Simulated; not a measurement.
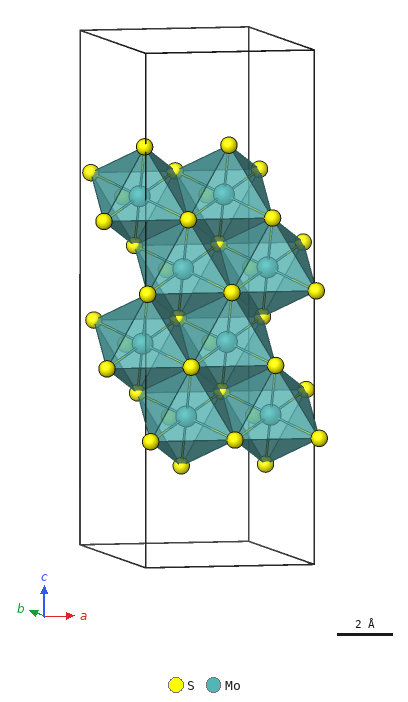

The structure (polyhedral view of the 2 × 1 repeat of the cell, with the vacuum cut short, seen slightly off an axis; polyhedra are completed across the faces of the cell).

Run report: Mo$_{2}$S$_{5}$, single-point calculation

- system: Mo$_{2}$S$_{5}$ (slab, 14 atoms in the cell)
- method: DFT, r2SCAN, plane waves, PAW, no spin polarisation

The structure derives from an entry of the Crystallography Open Database. Figures and captions count atoms from 1; the log counts them from 0 in places.

Log:
```
Warning: crystal.symmetry: narrowed to the stabiliser of the k-point mesh — unitary ops 2 → 1; excluded 1 operation that carries a point of the 11×6×1 mesh (shift [0, 0, 0]) off the mesh (the run samples exactly the mesh kpoints.mp_grid names, as under crystal.symmetry.detect: false, and its converged state has the mesh's symmetry, not the crystal's; ε∞, the Born charges and the force constants of a linear response (`dielectric:` by the response, `phonons.method: dfpt`) are averaged over those of the crystal's operations that the state keeps within a tolerance, where `mesh_tensors`, `unaveraged_element` or `gamma_mean_max_change_ev_ang2` stands beside them; a row that `dielectric.field_direction` solves alone is averaged likewise, with nothing beside; a Γ-centred mesh of equal divisions is mapped onto itself by every operation and keeps the whole group, as does a half-shifted one under kpoints.further_shifts: images)
Engine: dft, aarch64-unknown-linux-gnu
Pseudopotentials: kind: paw
Pseudopotential: S, paw, valence charge 6, recommended cutoff 500 eV (meta_gga), S.paw
Pseudopotential: Mo, paw, valence charge 14, recommended cutoff 500 eV (meta_gga), Mo.paw
Functional definition: r2SCAN
  parameter k0 = 0.174
  parameter k1 = 0.065
  parameter a1 = 4.9479
  exchange = r2scan_x(k0 = k0, k1 = k1, a1 = a1)
  correlation = r2scan_c
Crystal: 14 atoms, lattice volume = 519.354 Å³
Basis set: ecut = 500 eV, 13177 PW (Γ), exchange–correlation on 96×192×800 points (64 copies of the dense FFT grid, shifted against one another)
Bands: 72, of which v1, the nominal top of the filled ones, is band 58 counted from 1 (57 counted from 0)
Symmetry: 1 space group operations
k-points: 34 of 66 (time reversal used)
Non-local potential: S, projectors of the file, l = 0: 2, l = 1: 2, l = 2: 2
Non-local potential: Mo, projectors of the file, l = 0: 3, l = 1: 2, l = 2: 2, l = 3: 1
PAW form: soft (Blöchl's): semilocal exchange-correlation on the pseudo side does not see the compensation charge
PAW frozen core: S, regenerated for the run's functional (the file was generated under x = pbe(κ = 0.804, μ = 0.2195149727645171), c = pbe(β = 0.06672455060314922))
PAW frozen core: Mo, regenerated for the run's functional (the file was generated under x = pbe(κ = 0.804, μ = 0.2195149727645171), c = pbe(β = 0.06672455060314922))
PAW one-centre angular grid: S, 302 points (default); XC on 160 Gauss nodes
PAW one-centre angular grid: Mo, 590 points (default); XC on 160 Gauss nodes
Initial density: superposition of atomic densities (chi_scale 0, normalization cell)
Initial wavefunctions: pseudopotential atomic-orbital guess
Functional: x = r2scan, c = r2scan; τ floored in thin density (d = 2e-4 eV/Å³)
SCF iter   1: F=—  HF=-28940.912262 eV  |F-HF|=—  |Δ(HF+E_count)|=         —  Δρ=7.13e-2  dr2=6.83e1  dr2_τ=2.28e0  ethr=3.10e-3  p=0.000 e·Å  D=1.67e-6 V/Å  ΔV_dip=-0.00 eV  dr2_dipole=1.90e-7  V_vac-E_F(+/−)=6.07/6.07 eV  ⟨swp⟩=8.6  Hψ=11833  notcnv=0
efield: sawtooth ramp at fractional position 0.9800 (placed from the atoms, in the widest stretch of the axis that holds none; the zero of the levels goes with the place), width 0.0400; the density the first Hamiltonian is built on has a dipole p = 0.000 e·Å; the dipole correction subtracts the counter field D = 1.67e-6 V/Å, which shifts the + side's vacuum level by -0.00 eV against the − side's; the planar-averaged density in the ramp window peaks in size at 1.5e-6 e/Å³
preconditioner: auto → LDOS  [metal: Δε(μ)=0.015 eV  Ē_g=8.439 eV  σ=0.100 eV  W_gap=0.08  n_scr=74 (ndim 8)  ℏωp=14.9 eV  f_vac=0.473  D(μ)=4.06/eV (n_scr^D=20)  β→1.0]
SCF iter   2: F=—  HF=-28952.722958 eV  |F-HF|=—  |Δ(HF+E_count)|=    1.18e1  Δρ=1.27e-1  dr2=3.01e2  dr2_τ=1.76e1  ethr=3.10e-3  p=-0.000 e·Å  D=-1.60e-4 V/Å  ΔV_dip=0.00 eV  dr2_dipole=4.35e-4  V_vac-E_F(+/−)=8.04/8.04 eV  ⟨swp⟩=4.1  Hψ=6845  notcnv=0  defer=176  recentre
SCF iter   3: F=—  HF=-28934.494440 eV  |F-HF|=—  |Δ(HF+E_count)|=    1.82e1  Δρ=3.24e-2  dr2=1.58e1  dr2_τ=1.85e-1  ethr=3.10e-3  p=0.000 e·Å  D=7.13e-6 V/Å  ΔV_dip=-0.00 eV  dr2_dipole=2.52e-6  V_vac-E_F(+/−)=6.27/6.27 eV  ⟨swp⟩=4.1  Hψ=6571  notcnv=0  defer=144
SCF iter   4: F=—  HF=-28933.175630 eV  |F-HF|=—  |Δ(HF+E_count)|=    1.32e0  Δρ=3.67e-3  dr2=1.20e-1  dr2_τ=1.17e-2  ethr=3.10e-3  p=-0.000 e·Å  D=-4.78e-7 V/Å  ΔV_dip=0.00 eV  dr2_dipole=2.77e-6  V_vac-E_F(+/−)=6.53/6.53 eV  ⟨swp⟩=4.1  Hψ=5256  notcnv=0  defer=135
SCF iter   5: F=—  HF=-28933.168247 eV  |F-HF|=—  |Δ(HF+E_count)|=   7.38e-3  Δρ=1.58e-3  dr2=2.29e-2  dr2_τ=2.73e-3  ethr=1.03e-4  p=-0.000 e·Å  D=-3.46e-6 V/Å  ΔV_dip=0.00 eV  dr2_dipole=3.72e-7  V_vac-E_F(+/−)=6.49/6.49 eV  ⟨swp⟩=2.8  Hψ=5120  notcnv=0  defer=135
SCF iter   6: F=—  HF=-28933.170867 eV  |F-HF|=—  |Δ(HF+E_count)|=   2.62e-3  Δρ=4.40e-4  dr2=3.14e-3  dr2_τ=1.81e-4  ethr=1.97e-5  p=-0.000 e·Å  D=-5.04e-6 V/Å  ΔV_dip=0.00 eV  dr2_dipole=1.80e-9  V_vac-E_F(+/−)=6.47/6.47 eV  ⟨swp⟩=2.1  Hψ=3135  notcnv=0  defer=135
SCF iter   7: F=—  HF=-28933.171143 eV  |F-HF|=—  |Δ(HF+E_count)|=   2.76e-4  Δρ=1.33e-4  dr2=8.16e-5  dr2_τ=6.58e-6  ethr=2.70e-6  p=-0.000 e·Å  D=-4.14e-6 V/Å  ΔV_dip=0.00 eV  dr2_dipole=7.00e-9  V_vac-E_F(+/−)=6.46/6.46 eV  ⟨swp⟩=2.6  Hψ=3739  notcnv=0  defer=135
SCF iter   8: F=—  HF=-28933.171204 eV  |F-HF|=—  |Δ(HF+E_count)|=   6.05e-5  Δρ=4.32e-5  dr2=1.62e-5  dr2_τ=1.23e-6  ethr=7.03e-8  p=-0.000 e·Å  D=-1.32e-6 V/Å  ΔV_dip=0.00 eV  dr2_dipole=5.47e-10  V_vac-E_F(+/−)=6.46/6.46 eV  ⟨swp⟩=2.2  Hψ=4483  notcnv=0  defer=135
SCF iter   9: F=—  HF=-28933.171209 eV  |F-HF|=—  |Δ(HF+E_count)|=   5.61e-6  Δρ=1.59e-5  dr2=2.76e-6  dr2_τ=1.09e-7  ethr=1.39e-8  p=-0.000 e·Å  D=-6.88e-7 V/Å  ΔV_dip=0.00 eV  dr2_dipole=5.94e-12  V_vac-E_F(+/−)=6.46/6.46 eV  ⟨swp⟩=2.5  Hψ=4257  notcnv=0  defer=135
SCF iter  10: F=—  HF=-28933.171210 eV  |F-HF|=—  |Δ(HF+E_count)|=   7.56e-7  Δρ=5.26e-6  dr2=2.37e-7  dr2_τ=1.35e-8  ethr=2.38e-9  p=-0.000 e·Å  D=-3.43e-7 V/Å  ΔV_dip=0.00 eV  dr2_dipole=1.21e-15  V_vac-E_F(+/−)=6.46/6.46 eV  ⟨swp⟩=3.0  Hψ=5228  notcnv=0  defer=135
SCF iter  11: F=-28933.171210 eV  HF=-28933.171210 eV  |F-HF|=1.23e-8  |Δ(HF+E_count)|=   1.94e-7  Δρ=2.03e-6  dr2=3.41e-8  dr2_τ=1.23e-9  ethr=8.62e-11  p=-0.000 e·Å  D=-1.32e-7 V/Å  ΔV_dip=0.00 eV  dr2_dipole=1.51e-11  V_vac-E_F(+/−)=6.46/6.46 eV  ⟨swp⟩=14.1  Hψ=12319  notcnv=0
SCF 1 converged in 11 iterations: F = -28933.171210 eV  dr2 = 3.41e-8
  greatest PAW one-centre occupation: 0.996 electrons in one spin orbital (limit 2), on the Mo atom at site 5 (counted from 0), in its partial waves of l = 0
```

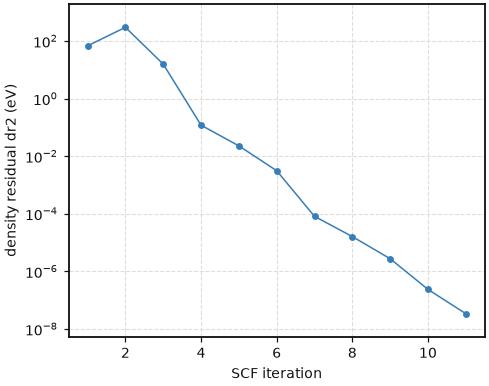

Convergence of the self-consistent field: density residual dr2 against the SCF iteration. The residual comes down, with one marked jump up, by a factor of about 4, at step 2.

```
SCF converged after 11 iterations
Free energy (F): -28933.171210 eV
Harris-Foulkes:  -28933.171210 eV  (|F-HF|=1.23e-8)
Internal energy: -28933.135983 eV  (E = F + TS)
E sigma→0 (E₀):  -28933.153596 eV
Entropy (-TS):   -0.035228 eV (-2.516 meV/atom)
Fermi energy:    1.462570 eV
Dipole field:    D = 0.000003 V/Å  (p = 0.000009 e·Å, saw-weighted, corrected)
Work function:   Φ+ = 6.4614 eV   Φ− = 6.4615 eV
Levels:          The Fermi level and band energies are counted from a zero that moves with the ramp; work functions are not
--- Per-component energies (eV) ---
  E_band       = -1702.655504
  E_kinetic    = 2817.885047
  E_local      = -95459.173006  (includes V_loc(G=0)·N_el)
  E_nonlocal   = 851.637350
  E_hartree    = 46280.874096
  E_xc         = -1624.721224
  E_vxc        = -1961.479972  (∫ρ·V_xc dr)
  E_paw        = -18961.429887  (= ΣΔE_a)
  E_vpaw       = -625.847135  (= ΣTr[D̂ρ^β])
  E_aug_tail   = 0.000031  (compensation charges beyond the density's cutoff)
  E_vtau       = 112.591872  (kinetic-family band-sum trace: ∫τ·v_τ [+ j·A + Jᵃ·Aᵃ] dr)
  E_efield     = 0.000000  (sawtooth field / dipole correction)
  E_vefield    = 0.000000  (∫n·V_field dr)
  E_ewald      = 37163.774093
  E_core_change = -1.982482  (= ΣΔE_core)
  E_smearing   = -0.035228  (= −TS)
  E_closure    = 0.000000  (closes the sum)
  Σ components = -28933.171210   (vs F -28933.171210, Δ=0.00e0)
--- Forces (eV/Å), atoms counted from 1 ---
  atom   1  S      0.00011608    -1.05074101     0.87279627
  atom   2  S      0.00054381     1.19597912    -0.08764010
  atom   3  Mo    -0.00060045     0.02196413    -1.90496867
  atom   4  S     -0.00025145    -0.32464195    -0.10222404
  atom   5  S      0.00032106     0.17645579     0.19420333
  atom   6  Mo    -0.00005332     0.09820396     0.50933657
  atom   7  S     -0.00005253    -0.16447730    -0.11301605
  atom   8  S      0.00004688     0.16446879     0.11301345
  atom   9  Mo     0.00005381    -0.09819940    -0.50933968
  atom  10  S     -0.00033338    -0.17645153    -0.19420386
  atom  11  S      0.00025564     0.32464073     0.10222476
  atom  12  Mo     0.00059934    -0.02196078     1.90496977
  atom  13  S     -0.00055342    -1.19598886     0.08764270
  atom  14  S     -0.00011971     1.05074173    -0.87280190
  max |Σ_I F_I| component: 2.76e-5 eV/Å
--- Stress (GPa, compression-positive) ---
        1.222930      -0.000487      -0.000344
       -0.000487      -1.895532       0.851806
       -0.000344       0.851805       1.319887
  P = ⅓ Tr σ = 0.2158 GPa (2.158 kbar)
--- Band table (eV; the first three rows and the last of 34) ---
  k-point 0: bands = ["-62.1291", "-62.1155", "-62.0992", "-62.0864", "-35.7261", "-35.5709", "-35.4891", "-35.4736", "-35.4391", "-35.4125", "-35.4124", "-35.4040", "-35.3628", "-35.3305", "-35.2914", "-35.2863", "-14.1574", "-13.4930", "-12.7837", "-12.6321", "-12.5547", "-12.2602", "-11.3745", "-11.1911", "-10.8121", "-10.7953", "-5.5842", "-5.1355", "-4.8288", "-4.3923", "-4.0971", "-3.6510", "-3.5912", "-3.2318", "-2.7814", "-2.5262", "-2.2648", "-1.9922", "-1.9758", "-1.9494", "-1.8732", "-1.6304", "-1.0562", "-1.0121", "-0.4573", "-0.4363", "-0.2990", "-0.1165", "-0.1092", "-0.0396", "-0.0337", "0.2173", "0.3350", "0.4566", "0.9964", "1.1129", "1.3156", "1.3508", "1.4840", "1.6626", "2.0396", "2.1627", "2.6132", "2.9042", "2.9279", "3.5996", "3.6187", "3.6342", "4.8307", "4.8908", "4.8925", "4.9227"]
  k-point 1: bands = ["-62.1291", "-62.1155", "-62.0992", "-62.0864", "-35.7261", "-35.5709", "-35.4891", "-35.4737", "-35.4391", "-35.4125", "-35.4124", "-35.4040", "-35.3628", "-35.3305", "-35.2914", "-35.2863", "-14.0907", "-13.4333", "-12.7783", "-12.7247", "-12.5307", "-12.3196", "-11.4196", "-11.2510", "-10.8193", "-10.7926", "-5.3700", "-5.1932", "-4.7343", "-4.3395", "-3.9118", "-3.7056", "-3.6406", "-3.1021", "-2.7755", "-2.5020", "-2.2523", "-2.1080", "-1.9767", "-1.9521", "-1.8599", "-1.7342", "-1.0859", "-0.9950", "-0.7384", "-0.5731", "-0.4044", "-0.3515", "-0.0940", "-0.0554", "-0.0152", "0.2330", "0.4454", "0.5844", "1.0341", "1.1168", "1.2652", "1.3077", "1.4428", "1.7775", "2.0092", "2.2669", "2.5778", "2.8813", "2.9854", "3.5940", "3.6000", "3.6333", "4.6678", "4.9477", "4.9543", "5.0255"]
  k-point 2: bands = ["-62.1291", "-62.1155", "-62.0992", "-62.0864", "-35.7261", "-35.5709", "-35.4892", "-35.4737", "-35.4391", "-35.4125", "-35.4124", "-35.4040", "-35.3628", "-35.3305", "-35.2914", "-35.2863", "-13.9169", "-13.2752", "-13.0051", "-12.7469", "-12.5227", "-12.3835", "-11.5114", "-11.3857", "-10.8296", "-10.7874", "-5.3138", "-4.8239", "-4.5421", "-3.9872", "-3.8994", "-3.8406", "-3.4382", "-3.0664", "-2.7975", "-2.4509", "-2.2271", "-2.2105", "-2.0531", "-1.9940", "-1.9431", "-1.8331", "-1.4326", "-1.1891", "-0.9533", "-0.8612", "-0.3940", "-0.3199", "-0.1983", "-0.1091", "-0.0030", "0.2962", "0.4221", "0.6642", "1.1227", "1.1334", "1.1683", "1.2291", "1.3884", "1.9501", "2.0137", "2.4772", "2.5130", "2.8442", "2.9992", "3.4573", "3.5889", "3.6320", "4.6317", "4.9384", "5.1003", "5.2389"]
  k-point 33: bands = ["-62.0852", "-62.0832", "-62.0809", "-62.0791", "-35.7534", "-35.7494", "-35.6425", "-35.6402", "-35.4846", "-35.4432", "-35.4169", "-35.4163", "-35.4083", "-35.3951", "-35.3938", "-35.3870", "-12.4121", "-12.3448", "-12.1748", "-11.9707", "-11.8012", "-11.7280", "-10.8250", "-10.8156", "-9.9313", "-9.9282", "-5.4640", "-5.3934", "-4.6844", "-4.6024", "-4.2068", "-4.0779", "-3.7975", "-3.5621", "-3.4884", "-3.3210", "-3.1465", "-2.9658", "-2.9312", "-2.5521", "-2.3570", "-2.3496", "-2.1935", "-2.0041", "-1.8256", "-1.7034", "-1.4632", "-1.2999", "-1.0534", "-0.8517", "-0.1977", "-0.1682", "0.1023", "0.1952", "0.3319", "0.4667", "0.8588", "0.9783", "1.4862", "1.9750", "2.4359", "2.6351", "2.9803", "3.0655", "3.4734", "3.5341", "3.6347", "3.6731", "4.2028", "4.8631", "5.1084", "5.1719"]
```

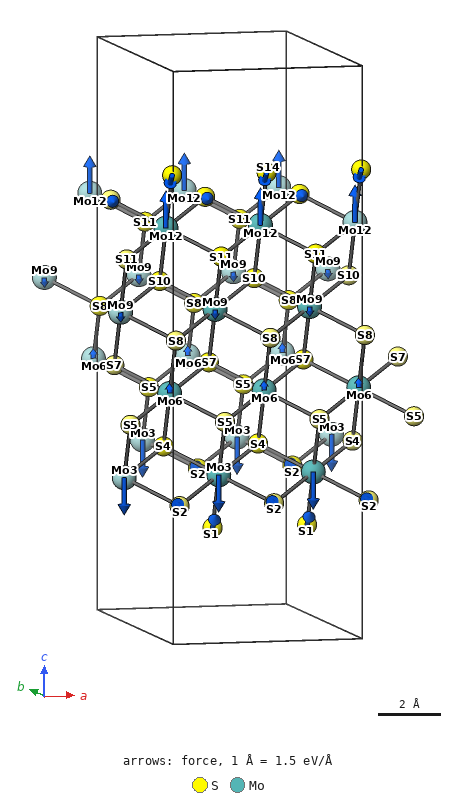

Forces on the atoms as blue arrows (ball-and-stick view of the 2 × 1 repeat of the cell, with the vacuum cut short, seen slightly off an axis; neighbours outside the cell are drawn fainter; atoms are numbered from 1 in the order of the input). The largest act on Mo3, Mo12 (1.91 eV/Å); S1, S14 (1.37 eV/Å); S2, S13 (1.20 eV/Å). The geometry is not a stationary point of this energy.

The run was set up as follows.

Input:
```yaml
crystal:
  lattice:
    - [3.1204068993, 0.0, 0.0]
    - [-1.5602034497, 6.1523258037, 0.0]
    - [0.0, 0.0, 27.0528261619]
  atoms:
    - { symbol: S, position: [0.639433734, 0.2788674679, 0.27723536] }
    - { symbol: S, position: [0.8927216589, 0.7854433178, 0.3275039523] }
    - { symbol: Mo, position: [0.5321553929, 0.0643107857, 0.3517772421] }
    - { symbol: S, position: [0.1715891268, 0.3431782537, 0.3760505319] }
    - { symbol: S, position: [0.4248770518, 0.8497541035, 0.4263191242] }
    - { symbol: Mo, position: [0.0643107857, 0.1286215714, 0.450592414] }
    - { symbol: S, position: [0.7037445197, 0.4074890394, 0.4748657039] }
    - { symbol: S, position: [0.9570324446, 0.9140648892, 0.5251342961] }
    - { symbol: Mo, position: [0.5964661786, 0.1929323572, 0.549407586] }
    - { symbol: S, position: [0.2358999126, 0.4717998251, 0.5736808758] }
    - { symbol: S, position: [0.4891878375, 0.978375675, 0.6239494681] }
    - { symbol: Mo, position: [0.1286215714, 0.2572431429, 0.6482227579] }
    - { symbol: S, position: [0.7680553054, 0.5361106108, 0.6724960477] }
    - { symbol: S, position: [0.0213432303, 0.0426864607, 0.72276464] }
kpoints:
  mp_grid: { grid: [11, 6, 1] }
hamiltonian:
  xc: r2scan
scf:
  occupations: { method: gaussian, width: 0.1 }
  initial_density: { chi_scale: 0.0 }
output:
  forces: true
  eigenvalues: true
  stress: true
efield:
  axis: 3
  dipole_correction: true
  ramp_width: 0.04
```

Command:
```bash
dft run input.yaml --threads 1 --pin off --max-ram 2560MiB --backend cpu --events-out ev --progress --plain --runs-dir out
```

Summary:

| quantity | value |
| --- | --- |
| outcome | converged |
| electrons treated | 116 |
| free energy | −28933.1712 eV |
| Fermi energy | 1.463 eV |
| gap on the k-point mesh | none (metallic) |
| largest force (length of the vector) | 1.905 eV/Å |
| hardware | 1 thread of Arm Neoverse V2, 24 GiB of memory available, shared host |
| wall time | 4.9 min |
| peak memory | 1.9 GiB |

Remarks:

Settings chosen away from the usual ones: scf.initial_density.chi_scale set to 0.0; hamiltonian.xc set to r2scan (from pbesol); basis.ecutwfc removed. The program warns: the k-point mesh lowers the symmetry that the run can use.
